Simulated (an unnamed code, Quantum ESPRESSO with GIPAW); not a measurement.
**KYP2O7: NMR parameters from first principles**

Wanted: NMR shieldings and quadrupolar couplings for each site of KYP2O7.

Program: Quantum ESPRESSO with GIPAW 8.0dev (patched build). Level of theory: DFT, PBEsol, plane-wave PAW (pslibrary 1.0.0 recipes), scalar-relativistic, GIPAW; a patched development version of the program. Results are calculated unless marked as measured.

### 1. Starting point

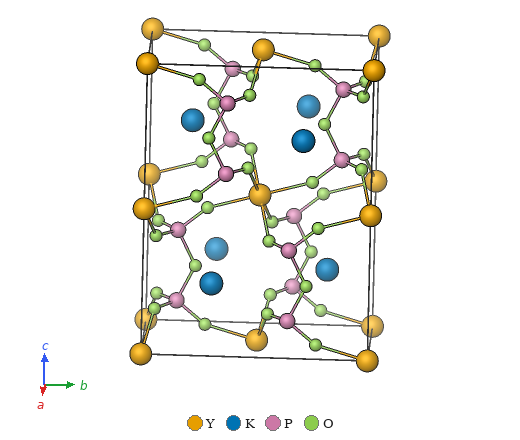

The cell as given, slightly off an axis (yttrium orange, potassium blue, phosphorus pink, oxygen green). This picture shows the conventional cell, with its axes. Some periodic images of atoms are drawn too.

The cell is a computed entry of the Materials Project; it need not be the form that is stable at ambient conditions.

This structure had its atoms relaxed beforehand (DFT, PBEsol, plane-wave PAW (pslibrary 1.0.0 recipes), Quantum ESPRESSO with GIPAW), starting from the database entry, since shieldings follow bond lengths closely.

### 2. Ground state

GIPAW is a response on top of the ground state, so the wavefunctions come first. Their errors pass straight into the induced current, hence the tight threshold. No empty states are asked for: the response is solved without them. The mesh has a spacing of 0.44 Å⁻¹ at most. The PAW files were made with ld1.x from the pslibrary 1.0.0 recipes, with GIPAW reconstruction switched on.

run_scf.py reads:

```python
from ase import Atoms
from ase.calculators.espresso import Espresso, EspressoProfile

atoms = Atoms(
    ['Y', 'Y', 'K', 'K', 'P', 'P', 'P', 'P', 'O', 'O', 'O', 'O', 'O', 'O', 'O', 'O', 'O', 'O', 'O', 'O', 'O', 'O'],
    cell=[
        [2.86337702, -4.59414746, 0.00000000],
        [2.86337702, 4.59414746, 0.00000000],
        [0.00000000, 0.00000000, 12.13710099],
    ],
    scaled_positions=[
        [-0.00000000, -0.00000000, 0.50000000],
        [0.00000000, 0.00000000, -0.00000000],
        [0.30419361, 0.69580639, 0.75000000],
        [0.69580639, 0.30419361, 0.25000000],
        [0.64263966, 0.35736034, 0.87132476],
        [0.35736034, 0.64263966, 0.12867524],
        [0.64263966, 0.35736034, 0.62867524],
        [0.35736034, 0.64263966, 0.37132476],
        [0.32848235, 0.22816916, 0.87543207],
        [0.27800646, 0.72199354, 0.25000000],
        [0.22816916, 0.32848235, 0.12456793],
        [0.22816916, 0.32848235, 0.37543207],
        [0.72199354, 0.27800646, 0.75000000],
        [0.77183084, 0.67151765, 0.62456793],
        [0.76988997, 0.23011003, 0.95079325],
        [0.23011003, 0.76988997, 0.04920675],
        [0.77183084, 0.67151765, 0.87543207],
        [0.23011003, 0.76988997, 0.45079325],
        [0.67151765, 0.77183084, 0.12456793],
        [0.67151765, 0.77183084, 0.37543207],
        [0.76988997, 0.23011003, 0.54920675],
        [0.32848235, 0.22816916, 0.62456793],
    ],
    pbc=True,
)
atoms.calc = Espresso(
    profile=EspressoProfile(command='mpirun -np 4 pw.x -nk 4', pseudo_dir='./'),
    pseudopotentials={
        'Y': 'Y.pbesol-spn-kjpaw_psl.1.0.0-gipaw.UPF',
        'K': 'K.pbesol-spn-kjpaw_psl.1.0.0-gipaw.UPF',
        'P': 'P.pbesol-n-kjpaw_psl.1.0.0-gipaw.UPF',
        'O': 'O.pbesol-n-kjpaw_psl.1.0.0-gipaw.UPF',
    },
    input_data={
        'control': {'calculation': 'scf', 'prefix': 'x', 'outdir': './tmp/'},
        'system': {'ecutwfc': 55, 'ecutrho': 330, 'nbnd': 72},
        'electrons': {'conv_thr': 1.0e-10, 'mixing_beta': 0.7, 'electron_maxstep': 100},
    },
    kpts=(3, 3, 2),
    koffset=(0, 0, 0),
)
print('energy', atoms.get_potential_energy(), 'eV')
```

ASE writes espresso.pwi from it and starts pw.x, whose log goes to espresso.pwo.

The run is started by

```sh
python run_scf.py
```

The program printed:

```text
Warning: card &CELL ignored
Warning: card &FCP ignored
Warning: card &RISM ignored

     using ibrav=0 with symmetry is DISCOURAGED, use correct ibrav instead

     bravais-lattice index     =            0
     lattice parameter (alat)  =      10.2299  a.u.
     unit-cell volume          =    2154.8896 (a.u.)^3
     number of atoms/cell      =           22
     number of atomic types    =            4
     number of electrons       =       144.00
     number of Kohn-Sham states=           72
     kinetic-energy cutoff     =      55.0000  Ry
     charge density cutoff     =     330.0000  Ry
     scf convergence threshold =      1.0E-10
     mixing beta               =       0.7000
     number of iterations used =            8  plain     mixing
     Exchange-correlation= SLA-PW-PSX-PSC
                           (   1   4  10   8   0   0   0)
[...]
Y                11.00    88.90584     Y ( 1.00)
     K                 9.00    39.09830     K ( 1.00)
     P                 5.00    30.97376     P ( 1.00)
     O                 6.00    15.99900     O ( 1.00)

      8 Sym. Ops., with inversion, found ( 4 have fractional translation)
[...]
number of k points=     8
[...]
Dense  grid:   218185 G-vectors     FFT dimensions: (  60,  60, 144)

     Smooth grid:   118717 G-vectors     FFT dimensions: (  50,  50, 120)

     Check: negative core charge=   -0.000004

     Initial potential from superposition of free atoms

     starting charge     143.9547, renormalised to     144.0000
     Starting wfcs are  114 randomized atomic wfcs

     Self-consistent Calculation

     iteration #  1     ecut=    55.00 Ry     beta= 0.70
     Davidson diagonalization with overlap
     ethr =  1.00E-02,  avg # of iterations =  2.0

     total energy              =   -1571.11545132 Ry
     estimated scf accuracy    <       6.90991152 Ry

     iteration #  2     ecut=    55.00 Ry     beta= 0.70
     Davidson diagonalization with overlap
     ethr =  4.80E-03,  avg # of iterations =  7.1

     total energy              =   -1575.17512773 Ry
     estimated scf accuracy    <       5.43988218 Ry

     iteration #  3     ecut=    55.00 Ry     beta= 0.70
     Davidson diagonalization with overlap
     ethr =  3.78E-03,  avg # of iterations =  2.0

     total energy              =   -1574.86895809 Ry
     estimated scf accuracy    <       1.38737970 Ry

[...]
total energy              =   -1575.97864779 Ry
[...]
iteration # 30     ecut=    55.00 Ry     beta= 0.70
     Davidson diagonalization with overlap
     ethr =  2.02E-13,  avg # of iterations =  8.5

     total energy              =   -1575.97864779 Ry
     estimated scf accuracy    <          4.9E-10 Ry

     iteration # 31     ecut=    55.00 Ry     beta= 0.70
     Davidson diagonalization with overlap
     ethr =  2.02E-13,  avg # of iterations =  5.4

     End of self-consistent calculation
     [one-electron energies left out]

!    total energy              =   -1575.97864779 Ry
     total all-electron energy =    -20773.763026 Ry
     estimated scf accuracy    <          8.2E-11 Ry

     The total energy is the sum of the following terms:
     one-electron contribution =    -312.70056378 Ry
     hartree contribution      =     232.93897116 Ry
     xc contribution           =    -180.53037956 Ry
     ewald contribution        =    -521.99641434 Ry
     one-center paw contrib.   =    -793.69026127 Ry

     convergence has been achieved in  31 iterations
[...]
JOB DONE.
```

Wall time 7.3 min (4 MPI ranks of Arm Neoverse V1, shared host); peak memory 1.9 GiB.

It converged in 31 cycles to an estimated accuracy of 8e-11 Ry, on 8 irreducible k-points.

### 3. Shieldings

The job finds the current that a weak uniform field induces (applied as a long wave, q_gipaw) and the field that this current makes at each nucleus. On atoms with p or d valence electrons much of the paramagnetic part arises close to the nucleus, where the PAW partial waves rebuild the true states. pawproj makes the reconstruction use the PAW data sets' own projectors.

nmr.in reads:

```
&inputgipaw
  job = 'nmr'
  prefix = 'x'
  tmp_dir = './tmp/'
  restart_mode = 'from_scratch'
  verbosity = 'low'
  q_gipaw = 0.01
  spline_ps = .true.
  conv_threshold = 1.0d-11
  use_nmr_macroscopic_shape = .false.
  pawproj(1) = .true.
  pawproj(2) = .true.
  pawproj(3) = .true.
  pawproj(4) = .true.
/
```

The run is started by

```sh
mpirun -np 4 gipaw.x -in nmr.in > nmr.out
```

The program printed:

```text
[banner, memory and clock lines left out]
[a note of our patched build left out]

     Parallelizing q-star over 1 images

     IMPORTANT: XC functional enforced from input :
     Exchange-correlation= PBESOL
                           (   1   4  10   8   0   0   0)
     Any further DFT definition will be discarded
     Please, verify this is what you really want

     Check: negative core charge=   -0.000004
[...]
projs nearly linearly dependent: l=0  n1,n2= 1, 2  s=  0.99281050
[...]
projs nearly linearly dependent: l=0  n1,n2= 1, 2  s=  0.99583929
[...]
alpha_pv=     78.9317 eV

     spline_ps is .false., expect some extrapolation errors

     q-space interpolation up to    66.00 Rydberg

     GIPAW job: nmr
     NMR macroscopic correction: no
[...]
Computing the magnetic susceptibility     isolve=0    ethr=  0.1000E-10
     Starting from scratch
     k-point #    1 of     8      pool #  1    cpu time:       3.3
[...]
End of magnetic susceptibility calculation

     f-sum rule (1st term):
          -143.0713         -0.0000          0.0000
             0.0000       -143.0519          0.0000
             0.0000          0.0000       -143.0509

     f-sum rule (2nd term):
            -2.8441         -0.0000          0.0000
            -0.0000         -2.8381          0.0000
             0.0000          0.0000         -2.8287

     f-sum rule (should be  -145.8710):
          -145.9154         -0.0000          0.0000
             0.0000       -145.8900          0.0000
             0.0000          0.0000       -145.8796

[... susceptibilities left out ...]
     Contributions to the NMR chemical shifts: -------------------------------

     Macroscopic shape contribution in ppm:                    0.00
             0.0000          0.0000          0.0000
             0.0000          0.0000          0.0000
             0.0000          0.0000          0.0000

     Core contribution in ppm:

     Atom  1  Y   pos: (  0.000000  0.000000  1.121020)  core sigma:        3553.05
     Atom  2  Y   pos: (  0.000000  0.000000  0.000000)  core sigma:        3553.05
     Atom  3  K   pos: (  0.528940  0.332346  1.681529)  core sigma:        1192.38
     Atom  4  K   pos: (  0.528940 -0.332346  0.560510)  core sigma:        1192.38
     Atom  5  P   pos: (  0.528940 -0.242105  1.953544)  core sigma:         907.87
     Atom  6  P   pos: (  0.528940  0.242105  0.288495)  core sigma:         907.87
     Atom  7  P   pos: (  0.528940 -0.242105  1.409515)  core sigma:         907.87
     Atom  8  P   pos: (  0.528940  0.242105  0.832525)  core sigma:         907.87
     Atom  9  O   pos: (  0.294436 -0.085132  1.962753)  core sigma:         270.50
     Atom 10  O   pos: (  0.528940  0.376794  0.560510)  core sigma:         270.50
     Atom 11  O   pos: (  0.294436  0.085132  0.279286)  core sigma:         270.50
     Atom 12  O   pos: (  0.294436  0.085132  0.841733)  core sigma:         270.50
     Atom 13  O   pos: (  0.528940 -0.376794  1.681529)  core sigma:         270.50
     Atom 14  O   pos: (  0.763445 -0.085132  1.400306)  core sigma:         270.50
     Atom 15  O   pos: (  0.528940 -0.458089  2.131716)  core sigma:         270.50
     Atom 16  O   pos: (  0.528940  0.458089  0.110323)  core sigma:         270.50
     Atom 17  O   pos: (  0.763445 -0.085132  1.962753)  core sigma:         270.50
     Atom 18  O   pos: (  0.528940  0.458089  1.010696)  core sigma:         270.50
     Atom 19  O   pos: (  0.763445  0.085132  0.279286)  core sigma:         270.50
     Atom 20  O   pos: (  0.763445  0.085132  0.841733)  core sigma:         270.50
     Atom 21  O   pos: (  0.528940 -0.458089  1.231343)  core sigma:         270.50
     Atom 22  O   pos: (  0.294436 -0.085132  1.400306)  core sigma:         270.50

     Bare contribution in ppm:

     Atom  1  Y   pos: (  0.000000  0.000000  1.121020)  bare sigma:          72.10
[...]
Atom  2  Y   pos: (  0.000000  0.000000  0.000000)  bare sigma:          72.10
[...]
Atom  3  K   pos: (  0.528940  0.332346  1.681529)  bare sigma:         125.30
[...]
Atom  4  K   pos: (  0.528940 -0.332346  0.560510)  bare sigma:         125.30
[...]
Atom  5  P   pos: (  0.528940 -0.242105  1.953544)  bare sigma:         -40.28
[...]
Atom  6  P   pos: (  0.528940  0.242105  0.288495)  bare sigma:         -40.28
[...]
Atom  7  P   pos: (  0.528940 -0.242105  1.409515)  bare sigma:         -40.28
[...]
Atom  8  P   pos: (  0.528940  0.242105  0.832525)  bare sigma:         -40.28
[...]
Atom  9  O   pos: (  0.294436 -0.085132  1.962753)  bare sigma:          28.13
[...]
Atom 10  O   pos: (  0.528940  0.376794  0.560510)  bare sigma:          28.45
[...]
Atom 11  O   pos: (  0.294436  0.085132  0.279286)  bare sigma:          28.13
[...]
Atom 12  O   pos: (  0.294436  0.085132  0.841733)  bare sigma:          28.13
[...]
Atom 13  O   pos: (  0.528940 -0.376794  1.681529)  bare sigma:          28.45
[...]
Paramagnetic US L_R Q_R contribution in ppm:

     Atom  1  Y   pos: (  0.000000  0.000000  1.121020)  para_lq sigma:         938.49
[...]
Atom  2  Y   pos: (  0.000000  0.000000  0.000000)  para_lq sigma:         938.49
[...]
Atom  3  K   pos: (  0.528940  0.332346  1.681529)  para_lq sigma:         106.55
[...]
Atom  4  K   pos: (  0.528940 -0.332346  0.560510)  para_lq sigma:         106.55
[...]
Atom  5  P   pos: (  0.528940 -0.242105  1.953544)  para_lq sigma:          24.05
[...]
Atom  6  P   pos: (  0.528940  0.242105  0.288495)  para_lq sigma:          24.05
[...]
Atom  7  P   pos: (  0.528940 -0.242105  1.409515)  para_lq sigma:          24.05
[...]
Atom  8  P   pos: (  0.528940  0.242105  0.832525)  para_lq sigma:          24.05
[...]
Atom  9  O   pos: (  0.294436 -0.085132  1.962753)  para_lq sigma:        -207.11
[...]
Atom 10  O   pos: (  0.528940  0.376794  0.560510)  para_lq sigma:        -207.95
[...]
Atom 11  O   pos: (  0.294436  0.085132  0.279286)  para_lq sigma:        -207.11
[...]
Atom 12  O   pos: (  0.294436  0.085132  0.841733)  para_lq sigma:        -207.11
[...]
Atom 13  O   pos: (  0.528940 -0.376794  1.681529)  para_lq sigma:        -207.95
[...]
Atom 14  O   pos: (  0.763445 -0.085132  1.400306)  para_lq sigma:        -207.11
[...]
Atom 15  O   pos: (  0.528940 -0.458089  2.131716)  para_lq sigma:        -206.60
[...]
Atom 16  O   pos: (  0.528940  0.458089  0.110323)  para_lq sigma:        -206.60
[...]
Atom 17  O   pos: (  0.763445 -0.085132  1.962753)  para_lq sigma:        -207.11
[...]
Atom 18  O   pos: (  0.528940  0.458089  1.010696)  para_lq sigma:        -206.60
[...]
Atom 19  O   pos: (  0.763445  0.085132  0.279286)  para_lq sigma:        -207.11
[...]
Atom 20  O   pos: (  0.763445  0.085132  0.841733)  para_lq sigma:        -207.11
[...]
Atom 21  O   pos: (  0.528940 -0.458089  1.231343)  para_lq sigma:        -206.60
[...]
Atom 22  O   pos: (  0.294436 -0.085132  1.400306)  para_lq sigma:        -207.11
[...]
Total NMR chemical shifts in ppm: ---------------------------------------
     (adopting the Simpson convention for anisotropy and asymmetry)-----------

     Atom  1  Y   pos: (  0.000000  0.000000  1.121020)  Total sigma:        2482.05
          2507.0272         -0.0000         -0.0000
             0.0000       2496.1947        -26.6759
            -0.0000         20.1983       2442.9148

     Y       1    anisotropy:    -58.99    eta:    0.2705
[...]
Atom  2  Y   pos: (  0.000000  0.000000  0.000000)  Total sigma:        2482.05
[... its tensor is left out ...]
     Atom  3  K   pos: (  0.528940  0.332346  1.681529)  Total sigma:        1229.10
          1222.6258         -0.0000          0.0000
            -0.0000       1242.8650          0.0000
             0.0000          0.0000       1221.7950

     K       3    anisotropy:     20.65    eta:    0.0603
[...]
Atom  4  K   pos: (  0.528940 -0.332346  0.560510)  Total sigma:        1229.10
[... its tensor is left out ...]
     Atom  5  P   pos: (  0.528940 -0.242105  1.953544)  Total sigma:         294.67
           335.8596          0.0000          0.0000
            -0.0000        322.6493        -63.8932
             0.0000        -28.2022        225.5052

     P       5    anisotropy:   -131.29    eta:    0.0588
[...]
Atom  6  P   pos: (  0.528940  0.242105  0.288495)  Total sigma:         294.67
[... its tensor is left out ...]
     Atom  7  P   pos: (  0.528940 -0.242105  1.409515)  Total sigma:         294.67
[... its tensor is left out ...]
     Atom  8  P   pos: (  0.528940  0.242105  0.832525)  Total sigma:         294.67
[... its tensor is left out ...]
     Atom  9  O   pos: (  0.294436 -0.085132  1.962753)  Total sigma:         103.33
           145.4426        -33.4081        -44.5453
           -28.8965         70.3638         21.6186
           -57.5618         27.6713         94.1875

     O       9    anisotropy:    129.96    eta:    0.1184
[...]
Atom 10  O   pos: (  0.528940  0.376794  0.560510)  Total sigma:         108.04
            72.8276         -0.0000          0.0000
             0.0000         85.8538          0.0000
             0.0000          0.0000        165.4284

     O      10    anisotropy:     86.09    eta:    0.2270
[...]
Atom 11  O   pos: (  0.294436  0.085132  0.279286)  Total sigma:         103.33
[... its tensor is left out ...]
     Atom 12  O   pos: (  0.294436  0.085132  0.841733)  Total sigma:         103.33
[... its tensor is left out ...]
     Atom 13  O   pos: (  0.528940 -0.376794  1.681529)  Total sigma:         108.04
[... its tensor is left out ...]
     Atom 14  O   pos: (  0.763445 -0.085132  1.400306)  Total sigma:         103.33
[... its tensor is left out ...]
     Atom 15  O   pos: (  0.528940 -0.458089  2.131716)  Total sigma:          99.91
            36.8464         -0.0000          0.0000
             0.0000        193.6897        -70.5262
            -0.0000        -35.2702         69.2028

     O      15    anisotropy:    169.83    eta:    0.1141
[...]
Atom 16  O   pos: (  0.528940  0.458089  0.110323)  Total sigma:          99.91
[... its tensor is left out ...]
     Atom 17  O   pos: (  0.763445 -0.085132  1.962753)  Total sigma:         103.33
[... its tensor is left out ...]
     Atom 18  O   pos: (  0.528940  0.458089  1.010696)  Total sigma:          99.91
[... its tensor is left out ...]
     Atom 19  O   pos: (  0.763445  0.085132  0.279286)  Total sigma:         103.33
[... its tensor is left out ...]
     Atom 20  O   pos: (  0.763445  0.085132  0.841733)  Total sigma:         103.33
[... its tensor is left out ...]
     Atom 21  O   pos: (  0.528940 -0.458089  1.231343)  Total sigma:          99.91
[... its tensor is left out ...]
     Atom 22  O   pos: (  0.294436 -0.085132  1.400306)  Total sigma:         103.33
[... its tensor is left out ...]
```

Run time: 49 min. Hardware: 4 MPI ranks; peak memory 1.2 GiB.

The f-sum rule is met to 0.044 of 145.9 (0.03 %). Converged shieldings require that this miss be small, but a small miss does not prove them.

From the symmetric part of each tensor, with principal values σ11 ≤ σ22 ≤ σ33: σ_iso is their mean, the span is σ33 − σ11 and the skew 3(σ_iso − σ22)/span. (gipaw.x prints an anisotropy in another convention.)

```tsv
site	atom no.	atoms in cell	σ_iso (ppm)	span (ppm)	skew
Y	1	2	2482.0	64.3	-0.67
K	3	2	1229.1	21.1	0.92
P	5	4	294.7	133.9	-0.92
O(1)	9	8	103.3	135.1	0.85
O(2)	10	2	108.0	92.6	0.72
O(3)	15	4	99.9	176.3	0.85
```

The macroscopic shape term is switched off. For a spherical sample the valence susceptibility of this run would add about 8 ppm to every site, a rough estimate, since the susceptibility converges slowly and lacks part of the PAW terms. Differences within the crystal don't depend on it, but shieldings of different compounds can't be compared to better than a few ppm without it.

In this run the largest span is that of O(3) (site symmetry m), with principal values 36.8, 49.8 and 213.1 ppm.

How the isotropic values are made up (ppm). The core part is that of the free atom's core; bare is the current of the smooth valence states; the last two are what the PAW spheres add to the diamagnetic and the paramagnetic current:

```tsv
site	core	bare	reconstruction, dia	reconstruction, para
Y	3553.1	72.1	-28.4	-1114.7
K	1192.4	125.3	-3.5	-85.1
P	907.9	-40.3	-2.0	-570.9
O(1)	270.5	28.1	17.8	-213.1
O(2)	270.5	28.5	18.0	-208.9
O(3)	270.5	27.2	17.9	-215.7
```

[end of part 1 of 2]

[Banner, clock, file and message-heading lines were taken out of the pw.x and gipaw.x logs.]

[Logs are printed without paths, hosts, clocks, repeated set-up lines and the standing remarks that a program may print on its own settings, such as how far it seeks lower states.]

[Hosts, paths, dates, database ids (printed as entryN), source tags and the programs' standing remarks are cut or masked in the printed files.]

[Where no reference line passes its bar on scatter, no shift is given, so a measured shift of this compound may stand uncompared.]
